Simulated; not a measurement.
Molecular dynamics of CH3BN2

- system: CH3BN2
- method: RKS revPBE/def2-SVP

The geometry comes from this level: PBE0-D4/def2-TZVP. Figures and captions count atoms from 1; the log counts them from 0 in places.

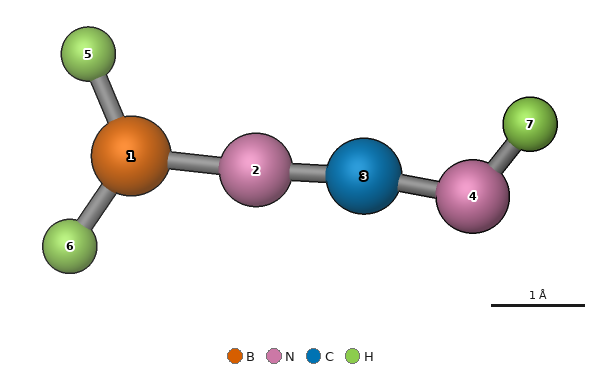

*The input geometry (ball-and-stick view, seen at a tilt; atoms are numbered from 1 in the order of the input).*

## Results in brief

```csv
quantity,value
outcome,finished
mean temperature over the second half,475 K
trajectory,"50 steps, 25 fs"
ensemble,nvt_langevin
temperature in the input,1000 K
time step,0.5 fs
potential energy (last step),−4736.9579 eV
SCF solution under orbital rotations (last step),stable
largest force (length of the vector) (last step),4.218 eV/Å
dipole moment (last step),1.62 D
hardware,"2 threads of Arm Neoverse V2, 23 GiB of memory available, shared host"
wall time,31 s (CPU time 59 s)
peak memory,0.12 GiB
```

So short a trajectory is not equilibrated. The logged temperature at the start can lie below the typed one, since it is counted over all degrees of freedom. The temperature stays far from the 1000 K of the thermostat over the second half: the run isn't equilibrated.

## Input file
```yaml
crystal:
  periodic: [false, false, false]
  atoms:
    - {symbol: B, position_ang: [-0.868512, 1.288620, 0.100163]}
    - {symbol: N, position_ang: [-0.169525, 0.091130, 0.063831]}
    - {symbol: C, position_ang: [0.477354, -0.913059, -0.001388]}
    - {symbol: N, position_ang: [1.026236, -2.002988, 0.012782]}
    - {symbol: H, position_ang: [-0.401147, 2.250332, -0.435533]}
    - {symbol: H, position_ang: [-1.920441, 1.327778, 0.666453]}
    - {symbol: H, position_ang: [1.917534, -2.109714, -0.451908]}
basis:
  gaussian: {orbitals: def2-SVP}
hamiltonian: {xc: {name: revPBE}}
md: {timestep: 0.5 fs, n_steps: 50, ensemble: nvt_langevin, temperature: 1000, initial_velocities: maxwell_boltzmann, friction: 0.01, seed: 320}
```

Run as:
```bash
dft run in.yaml --threads 2 --pin off --events-out ev --progress --plain --max-ram 4352MiB
```

## Output
```
Functional definition: revPBE
  name "revPBE"
  cite "Zhang & Yang, Phys. Rev. Lett. 80, 890 (1998) doi:10.1103/PhysRevLett.80.890"
  cite "Perdew, Burke & Ernzerhof, Phys. Rev. Lett. 77, 3865 (1996) doi:10.1103/PhysRevLett.77.3865"
  parameter kappa = 1.245
  parameter beta = 0.06672455060314922
  exchange = pbe_x(kappa = kappa, mu = beta*pi^2/3)
  correlation = pbe_c(beta = beta)
830 factors; their error is unknown
mean field evaluation 1: about -4730.0554 eV, gradient 5.8e1 eV
mean field evaluation 2: about -4715.8935 eV, gradient 9.5e1 eV
mean field evaluation 4: about -4736.7915 eV, gradient 1.3e1 eV
mean field evaluation 8: about -4737.1728 eV, gradient 1.4e-1 eV
mean field evaluation 16: about -4737.1397 eV, gradient 3.9e-5 eV
mean field -4737.13974215 eV, -174.0866745754 hartree, gradient 3.9e-5 eV, S^2 0.000000; 0 other end points of the search recorded, 0 dependent functions left out
the calculation of the forces begins
reference -4737.13978027 eV, -174.0866759763 hartree; 14, 14 occupied and 57, 57 virtual orbitals, 830 factors
md step     0: t =     0.00 fs  T =   857.1 K  F+E_penalty+E_count = -4737.13974215 eV  E_kin = 0.775560 eV  (26 SCF iters)
these checks for a lower state are left out or cut short: starts, cluster_reference, orbital_swaps, neighbouring_geometries, increment
830 factors; their error is unknown
mean field -4737.14650044 eV, -174.0869229378 hartree, gradient 1.3e-5 eV, S^2 0.000000; 0 other end points of the search recorded, 0 dependent functions left out
the calculation of the forces begins
reference -4737.14653864 eV, -174.0869243420 hartree; 14, 14 occupied and 57, 57 virtual orbitals, 830 factors
md step     1: t =     0.50 fs  T =   909.5 K  F+E_penalty+E_count = -4737.14650044 eV  E_kin = 0.822936 eV  (31 SCF iters)
[... from here on the SCF iterations and repeated set-up lines of each step are left out, up to the last step ...]
md step     2: t =     1.00 fs  T =   821.9 K  F+E_penalty+E_count = -4737.11040578 eV  E_kin = 0.743714 eV  (31 SCF iters)
md step     3: t =     1.50 fs  T =   733.6 K  F+E_penalty+E_count = -4737.04266818 eV  E_kin = 0.663791 eV  (30 SCF iters)
md step     4: t =     2.00 fs  T =   608.6 K  F+E_penalty+E_count = -4736.96077738 eV  E_kin = 0.550707 eV  (31 SCF iters)
md step     5: t =     2.50 fs  T =   544.6 K  F+E_penalty+E_count = -4736.87510743 eV  E_kin = 0.492743 eV  (30 SCF iters)
md step     6: t =     3.00 fs  T =   451.2 K  F+E_penalty+E_count = -4736.80124644 eV  E_kin = 0.408231 eV  (30 SCF iters)
md step     7: t =     3.50 fs  T =   436.1 K  F+E_penalty+E_count = -4736.75134973 eV  E_kin = 0.394588 eV  (32 SCF iters)
md step     8: t =     4.00 fs  T =   372.1 K  F+E_penalty+E_count = -4736.72714955 eV  E_kin = 0.336651 eV  (32 SCF iters)
md step     9: t =     4.50 fs  T =   353.5 K  F+E_penalty+E_count = -4736.72983101 eV  E_kin = 0.319861 eV  (31 SCF iters)
md step    10: t =     5.00 fs  T =   371.3 K  F+E_penalty+E_count = -4736.75293712 eV  E_kin = 0.335953 eV  (32 SCF iters)
md step    11: t =     5.50 fs  T =   438.1 K  F+E_penalty+E_count = -4736.79025364 eV  E_kin = 0.396424 eV  (31 SCF iters)
md step    12: t =     6.00 fs  T =   470.4 K  F+E_penalty+E_count = -4736.83792130 eV  E_kin = 0.425632 eV  (31 SCF iters)
md step    13: t =     6.50 fs  T =   498.1 K  F+E_penalty+E_count = -4736.88970048 eV  E_kin = 0.450663 eV  (31 SCF iters)
md step    14: t =     7.00 fs  T =   541.7 K  F+E_penalty+E_count = -4736.93308198 eV  E_kin = 0.490116 eV  (31 SCF iters)
md step    15: t =     7.50 fs  T =   594.9 K  F+E_penalty+E_count = -4736.96004421 eV  E_kin = 0.538270 eV  (31 SCF iters)
md step    16: t =     8.00 fs  T =   559.6 K  F+E_penalty+E_count = -4736.96882320 eV  E_kin = 0.506380 eV  (28 SCF iters)
md step    17: t =     8.50 fs  T =   531.1 K  F+E_penalty+E_count = -4736.96081476 eV  E_kin = 0.480543 eV  (31 SCF iters)
md step    18: t =     9.00 fs  T =   545.9 K  F+E_penalty+E_count = -4736.94130625 eV  E_kin = 0.493982 eV  (31 SCF iters)
md step    19: t =     9.50 fs  T =   548.9 K  F+E_penalty+E_count = -4736.90931774 eV  E_kin = 0.496692 eV  (31 SCF iters)
md step    20: t =    10.00 fs  T =   447.1 K  F+E_penalty+E_count = -4736.86651703 eV  E_kin = 0.404542 eV  (31 SCF iters)
md step    21: t =    10.50 fs  T =   418.3 K  F+E_penalty+E_count = -4736.82085116 eV  E_kin = 0.378517 eV  (32 SCF iters)
md step    22: t =    11.00 fs  T =   384.8 K  F+E_penalty+E_count = -4736.77926544 eV  E_kin = 0.348160 eV  (31 SCF iters)
md step    23: t =    11.50 fs  T =   353.4 K  F+E_penalty+E_count = -4736.74612219 eV  E_kin = 0.319805 eV  (31 SCF iters)
md step    24: t =    12.00 fs  T =   315.6 K  F+E_penalty+E_count = -4736.72605065 eV  E_kin = 0.285600 eV  (30 SCF iters)
md step    25: t =    12.50 fs  T =   351.0 K  F+E_penalty+E_count = -4736.73707495 eV  E_kin = 0.317565 eV  (31 SCF iters)
md step    26: t =    13.00 fs  T =   385.8 K  F+E_penalty+E_count = -4736.77694660 eV  E_kin = 0.349097 eV  (30 SCF iters)
md step    27: t =    13.50 fs  T =   453.2 K  F+E_penalty+E_count = -4736.82985836 eV  E_kin = 0.410105 eV  (32 SCF iters)
md step    28: t =    14.00 fs  T =   508.4 K  F+E_penalty+E_count = -4736.89186074 eV  E_kin = 0.459994 eV  (30 SCF iters)
md step    29: t =    14.50 fs  T =   573.9 K  F+E_penalty+E_count = -4736.95628035 eV  E_kin = 0.519295 eV  (31 SCF iters)
md step    30: t =    15.00 fs  T =   639.1 K  F+E_penalty+E_count = -4737.00871926 eV  E_kin = 0.578227 eV  (31 SCF iters)
md step    31: t =    15.50 fs  T =   630.3 K  F+E_penalty+E_count = -4737.03990776 eV  E_kin = 0.570305 eV  (31 SCF iters)
md step    32: t =    16.00 fs  T =   655.0 K  F+E_penalty+E_count = -4737.04145774 eV  E_kin = 0.592649 eV  (31 SCF iters)
md step    33: t =    16.50 fs  T =   648.9 K  F+E_penalty+E_count = -4737.00981309 eV  E_kin = 0.587137 eV  (31 SCF iters)
md step    34: t =    17.00 fs  T =   566.4 K  F+E_penalty+E_count = -4736.95078499 eV  E_kin = 0.512513 eV  (30 SCF iters)
md step    35: t =    17.50 fs  T =   468.7 K  F+E_penalty+E_count = -4736.87618546 eV  E_kin = 0.424098 eV  (28 SCF iters)
md step    36: t =    18.00 fs  T =   391.1 K  F+E_penalty+E_count = -4736.80317574 eV  E_kin = 0.353839 eV  (32 SCF iters)
md step    37: t =    18.50 fs  T =   371.6 K  F+E_penalty+E_count = -4736.74493778 eV  E_kin = 0.336255 eV  (32 SCF iters)
md step    38: t =    19.00 fs  T =   338.3 K  F+E_penalty+E_count = -4736.70853403 eV  E_kin = 0.306138 eV  (30 SCF iters)
md step    39: t =    19.50 fs  T =   324.1 K  F+E_penalty+E_count = -4736.70143707 eV  E_kin = 0.293271 eV  (31 SCF iters)
md step    40: t =    20.00 fs  T =   317.1 K  F+E_penalty+E_count = -4736.71924861 eV  E_kin = 0.286907 eV  (31 SCF iters)
md step    41: t =    20.50 fs  T =   363.9 K  F+E_penalty+E_count = -4736.75550090 eV  E_kin = 0.329243 eV  (31 SCF iters)
md step    42: t =    21.00 fs  T =   404.3 K  F+E_penalty+E_count = -4736.80210976 eV  E_kin = 0.365792 eV  (31 SCF iters)
md step    43: t =    21.50 fs  T =   431.6 K  F+E_penalty+E_count = -4736.85127028 eV  E_kin = 0.390478 eV  (31 SCF iters)
md step    44: t =    22.00 fs  T =   458.6 K  F+E_penalty+E_count = -4736.89893280 eV  E_kin = 0.414907 eV  (31 SCF iters)
md step    45: t =    22.50 fs  T =   495.8 K  F+E_penalty+E_count = -4736.94455165 eV  E_kin = 0.448576 eV  (31 SCF iters)
md step    46: t =    23.00 fs  T =   544.1 K  F+E_penalty+E_count = -4736.98346533 eV  E_kin = 0.492327 eV  (31 SCF iters)
md step    47: t =    23.50 fs  T =   517.1 K  F+E_penalty+E_count = -4737.00473843 eV  E_kin = 0.467890 eV  (31 SCF iters)
md step    48: t =    24.00 fs  T =   530.3 K  F+E_penalty+E_count = -4737.00572501 eV  E_kin = 0.479840 eV  (31 SCF iters)
md step    49: t =    24.50 fs  T =   502.9 K  F+E_penalty+E_count = -4736.98764364 eV  E_kin = 0.455065 eV  (30 SCF iters)
these checks for a lower state are left out or cut short: starts, cluster_reference, orbital_swaps, neighbouring_geometries, increment
830 factors; their error is unknown
mean field -4736.95784957 eV, -174.0799901462 hartree, gradient 1.4e-5 eV, S^2 0.000000; 0 other end points of the search recorded, 0 dependent functions left out
the calculation of the forces begins
reference -4736.95788806 eV, -174.0799915607 hartree; 14, 14 occupied and 57, 57 virtual orbitals, 830 factors
830 factors; their error is unknown
mean field evaluation 416: about -4736.9578 eV, gradient 2.9e-2 eV
mean field -4736.95784957 eV, -174.0799901462 hartree, gradient 1.7e-5 eV, S^2 0.000000; 1 other end points of the search recorded, 0 dependent functions left out
the calculation of the forces begins
reference -4736.95788806 eV, -174.0799915607 hartree; 14, 14 occupied and 57, 57 virtual orbitals, 830 factors
md step    50: t =    25.00 fs  T =   467.5 K  F+E_penalty+E_count = -4736.95784957 eV  E_kin = 0.423019 eV  (28 SCF iters)
```

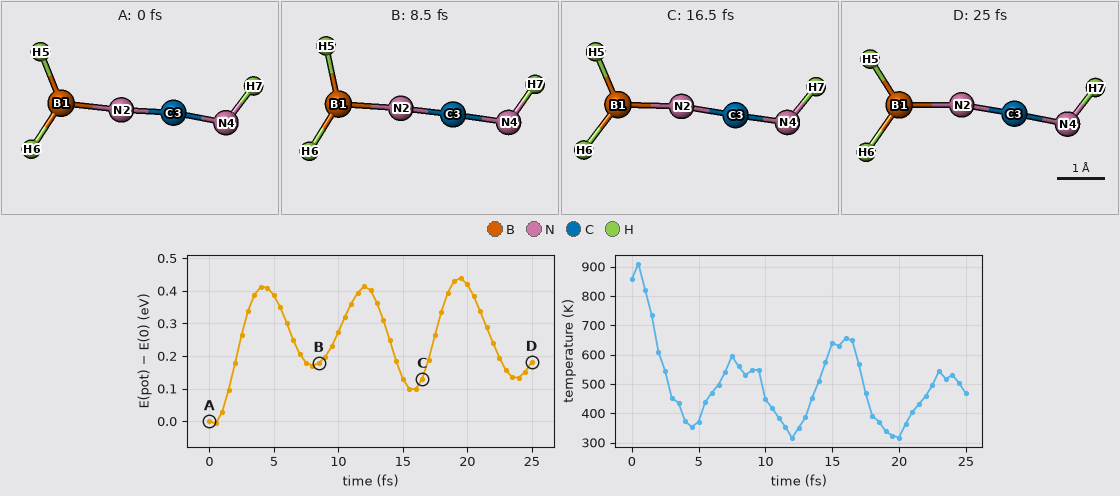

*Frames of the molecular dynamics (ball-and-stick, seen at a tilt) above the curves, on which the letters mark them.*

The trajectory kept here has 51 frames over 25 fs. The temperature starts at 857 K, ranges from 316 to 910 K and averages 475 K over the second half. The potential energy ends 0.182 eV above its first value. After an unweighted best fit of the last frame on the first, the root-mean-square displacement is 0.13 Å.

```
Total energy: -4736.95788806 eV, -174.0799915607 hartree
Atom 0 at    -0.847673     1.338166    -0.040008 Å, force    -0.719005    -0.914607    -0.271908 eV/Å
Atom 1 at    -0.034862     0.175789     0.032065 Å, force    -1.314974     1.453063     0.378633 eV/Å
Atom 2 at     0.492614    -0.903579     0.138482 Å, force     2.412785    -3.375664    -0.760805 eV/Å
Atom 3 at     1.014256    -2.070701     0.108427 Å, force    -1.227727     2.188577     0.257421 eV/Å
Atom 4 at    -0.421892     2.410620    -0.255869 Å, force     0.909009     0.855754    -0.063848 eV/Å
Atom 5 at    -2.085366     1.337569    -0.033723 Å, force     0.355691    -0.547339     0.264467 eV/Å
Atom 6 at     2.025387    -2.200919    -0.079494 Å, force    -0.415779     0.340215     0.196040 eV/Å
Dipole moment:     0.335276    -0.009571    -0.025432 e Å
```

## Trajectory as extended XYZ (Å, eV, eV/Å), 14 of the 51 frames kept, from step=0 to step=50
```
7
Properties=species:S:1:pos:R:3:forces:R:3 step=0 time_fs=0.0 energy=-4737.13974 temperature=857.1
B    -0.8685    1.2886    0.1002   -0.0537   0.0746   0.0085
N    -0.1695    0.0911    0.0638   -0.8886   1.2781   0.1192
C     0.4774   -0.9131   -0.0014    0.4623  -0.3333  -0.1577
N     1.0262   -2.0030    0.0128    0.1950  -1.3837   0.2911
H    -0.4011    2.2503   -0.4355    0.1880   0.4624  -0.2394
H    -1.9204    1.3278    0.6665   -0.4886   0.0494   0.2560
H     1.9175   -2.1097   -0.4519    0.5856  -0.1475  -0.2778
7
Properties=species:S:1:pos:R:3:forces:R:3 step=4 time_fs=2.0 energy=-4736.96078 temperature=608.6
B    -0.8747    1.2914    0.0867   -0.3716   1.6459  -0.0970
N    -0.1787    0.1254    0.0603    2.4172  -4.5227  -0.0758
C     0.4842   -0.9474    0.0087   -3.6261   6.4954   0.1165
N     1.0234   -2.0106    0.0232    2.1756  -3.4490  -0.1355
H    -0.2984    2.2499   -0.4567   -0.5149  -0.0867   0.2368
H    -1.9597    1.3326    0.6578    0.1010   0.1556  -0.1661
H     1.9584   -2.0812   -0.4102   -0.1811  -0.2386   0.1211
7
Properties=species:S:1:pos:R:3:forces:R:3 step=8 time_fs=4.0 energy=-4736.72715 temperature=372.1
B    -0.8833    1.3012    0.0761   -0.2343   2.2112  -0.1675
N    -0.1822    0.1446    0.0573    3.3304  -6.4508  -0.0424
C     0.4815   -0.9630    0.0190   -4.3709   7.7868   0.1243
N     1.0255   -2.0267    0.0319    2.3181  -3.0895  -0.2192
H    -0.2033    2.2507   -0.4690   -1.1285  -0.4353   0.5621
H    -1.9993    1.3389    0.6452    0.5717   0.2326  -0.4702
H     1.9885   -2.0688   -0.3657   -0.4864  -0.2550   0.2129
7
Properties=species:S:1:pos:R:3:forces:R:3 step=12 time_fs=6.0 energy=-4736.83792 temperature=470.4
B    -0.8927    1.3159    0.0669    0.5523   1.6366  -0.2353
N    -0.1720    0.1464    0.0548    2.2393  -5.0477   0.0416
C     0.4663   -0.9559    0.0262   -2.2523   4.3843   0.0394
N     1.0336   -2.0455    0.0403    0.1867  -0.4874   0.0766
H    -0.1369    2.2566   -0.4506   -1.4802  -0.5809   0.6544
H    -2.0251    1.3464    0.6090    0.6700   0.2497  -0.5213
H     1.9952   -2.0726   -0.3180    0.0841  -0.1547  -0.0553
7
Properties=species:S:1:pos:R:3:forces:R:3 step=15 time_fs=7.5 energy=-4736.96004 temperature=594.9
B    -0.8967    1.3274    0.0596    1.2886   0.7296  -0.2632
N    -0.1548    0.1385    0.0560    0.3737  -2.2016   0.1068
C     0.4513   -0.9404    0.0311    0.3675   0.2973  -0.0428
N     1.0402   -2.0558    0.0487   -1.6882   1.4012   0.3366
H    -0.1254    2.2515   -0.4249   -1.4199  -0.4364   0.5377
H    -2.0257    1.3570    0.5686    0.4284   0.2083  -0.3869
H     1.9962   -2.0884   -0.2807    0.6499   0.0017  -0.2882
7
Properties=species:S:1:pos:R:3:forces:R:3 step=19 time_fs=9.5 energy=-4736.90932 temperature=548.9
B    -0.8990    1.3444    0.0473    1.9381  -0.7592  -0.2043
N    -0.1311    0.1239    0.0540   -2.3631   2.3218   0.1927
C     0.4353   -0.9245    0.0397    3.6102  -4.7543  -0.1860
N     1.0460   -2.0652    0.0601   -2.6561   2.6939   0.3509
H    -0.1560    2.2413   -0.3826   -0.8462   0.1425   0.1757
H    -2.0207    1.3759    0.4918   -0.1404   0.1039  -0.0830
H     2.0118   -2.1218   -0.2453    0.4574   0.2514  -0.2458
7
Properties=species:S:1:pos:R:3:forces:R:3 step=23 time_fs=11.5 energy=-4736.74612 temperature=353.4
B    -0.8979    1.3603    0.0358    1.6850  -2.3744   0.1288
N    -0.1097    0.1173    0.0485   -3.9421   5.1276   0.1999
C     0.4318   -0.9204    0.0494    5.0663  -7.0465  -0.2524
N     1.0449   -2.0664    0.0707   -1.7062   2.6319   0.0401
H    -0.2182    2.2338   -0.3476    0.2156   1.2232  -0.3639
H    -2.0214    1.4061    0.4218   -0.5244  -0.0603   0.1233
H     2.0435   -2.1577   -0.2232   -0.7941   0.4985   0.1243
7
Properties=species:S:1:pos:R:3:forces:R:3 step=27 time_fs=13.5 energy=-4736.82986 temperature=453.2
B    -0.8905    1.3647    0.0262    0.7003  -2.8841   0.4098
N    -0.0953    0.1255    0.0433   -3.2254   4.0044   0.1790
C     0.4391   -0.9328    0.0603    3.7264  -4.6464  -0.2899
N     1.0374   -2.0589    0.0773   -0.3982   1.4926  -0.1502
H    -0.2716    2.2632   -0.3232    0.7866   1.6965  -0.5630
H    -2.0533    1.4268    0.3549   -0.0600  -0.2442   0.0536
H     2.0558   -2.1840   -0.2108   -1.5297   0.5813   0.3607
7
Properties=species:S:1:pos:R:3:forces:R:3 step=31 time_fs=15.5 energy=-4737.03991 temperature=630.3
B    -0.8860    1.3618    0.0146    0.7064  -1.4418   0.0588
N    -0.0886    0.1443    0.0384   -1.2069   0.4670   0.2470
C     0.4576   -0.9559    0.0757    0.3541   1.1336  -0.3915
N     1.0275   -2.0485    0.0854    0.4853  -0.5744  -0.0291
H    -0.2848    2.3419   -0.3162    0.2146   0.4941  -0.1359
H    -2.0854    1.4480    0.2890    0.3701  -0.4018   0.0053
H     2.0288   -2.1914   -0.1853   -0.9236   0.3233   0.2454
7
Properties=species:S:1:pos:R:3:forces:R:3 step=35 time_fs=17.5 energy=-4736.87619 temperature=468.7
B    -0.8852    1.3558    0.0026    1.1035   0.2457  -0.3548
N    -0.0849    0.1628    0.0370    0.3942  -2.2042   0.3825
C     0.4788   -0.9728    0.0937   -2.6996   6.2031  -0.5323
N     1.0196   -2.0403    0.0945   -0.1501  -2.5458   0.4802
H    -0.2978    2.4409   -0.3152   -0.3259  -0.9036   0.2461
H    -2.0941    1.4608    0.2211    0.3042  -0.5151   0.0742
H     1.9693   -2.1849   -0.1565    1.3737  -0.2801  -0.2958
7
Properties=species:S:1:pos:R:3:forces:R:3 step=38 time_fs=19.0 energy=-4736.70853 temperature=338.3
B    -0.8828    1.3490   -0.0075    0.9651   1.0005  -0.4798
N    -0.0803    0.1733    0.0357    1.0770  -3.2696   0.4987
C     0.4910   -0.9762    0.1066   -3.6300   7.7395  -0.6515
N     1.0179   -2.0412    0.0987   -0.4823  -3.0258   0.6168
H    -0.3166    2.4891   -0.3068   -0.3972  -1.3886   0.3432
H    -2.1015    1.4544    0.1620    0.3161  -0.5711   0.1143
H     1.9572   -2.1836   -0.1356    2.1513  -0.4850  -0.4418
7
Properties=species:S:1:pos:R:3:forces:R:3 step=42 time_fs=21.0 energy=-4736.80211 temperature=404.3
B    -0.8714    1.3407   -0.0197    0.4860   1.4881  -0.5386
N    -0.0672    0.1816    0.0318    1.1199  -3.2052   0.5957
C     0.4963   -0.9637    0.1192   -2.6682   6.1380  -0.8100
N     1.0153   -2.0486    0.1020    0.4995  -2.1362   0.2386
H    -0.3589    2.5177   -0.2926   -0.1880  -1.5217   0.3433
H    -2.1002    1.4389    0.0925    0.3357  -0.6546   0.1688
H     1.9946   -2.1972   -0.1177    0.4151  -0.1086   0.0021
7
Properties=species:S:1:pos:R:3:forces:R:3 step=46 time_fs=23.0 energy=-4736.98347 temperature=544.1
B    -0.8569    1.3395   -0.0296   -0.1388   0.7733  -0.4902
N    -0.0513    0.1797    0.0296    0.1942  -1.4115   0.5763
C     0.4955   -0.9362    0.1306   -0.2069   1.6711  -0.8889
N     1.0139   -2.0616    0.1048    0.3102   0.1038   0.0904
H    -0.4025    2.4810   -0.2768    0.3025  -0.7464   0.2068
H    -2.0955    1.4015    0.0250    0.3937  -0.6647   0.2319
H     2.0304   -2.2083   -0.1012   -0.8549   0.2743   0.2736
7
Properties=species:S:1:pos:R:3:forces:R:3 step=50 time_fs=25.0 energy=-4736.95785 temperature=467.5
B    -0.8477    1.3382   -0.0400   -0.7190  -0.9146  -0.2719
N    -0.0349    0.1758    0.0321   -1.3150   1.4531   0.3786
C     0.4926   -0.9036    0.1385    2.4128  -3.3757  -0.7608
N     1.0143   -2.0707    0.1084   -1.2277   2.1886   0.2574
H    -0.4219    2.4106   -0.2559    0.9090   0.8558  -0.0638
H    -2.0854    1.3376   -0.0337    0.3557  -0.5473   0.2645
H     2.0254   -2.2009   -0.0795   -0.4158   0.3402   0.1960
```

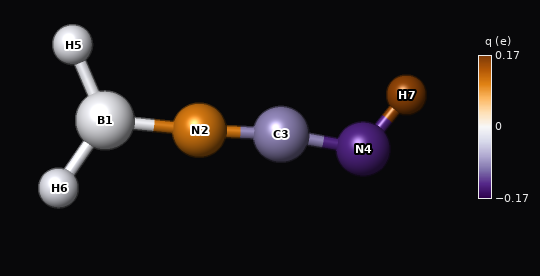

*Mulliken charges, as the colour of each atom (ball-and-stick view, seen at a tilt; atoms are numbered from 1 in the order of the input).*

By element: B −0.01, N −0.14 to +0.11, C −0.09 and H −0.02 to +0.16 e.
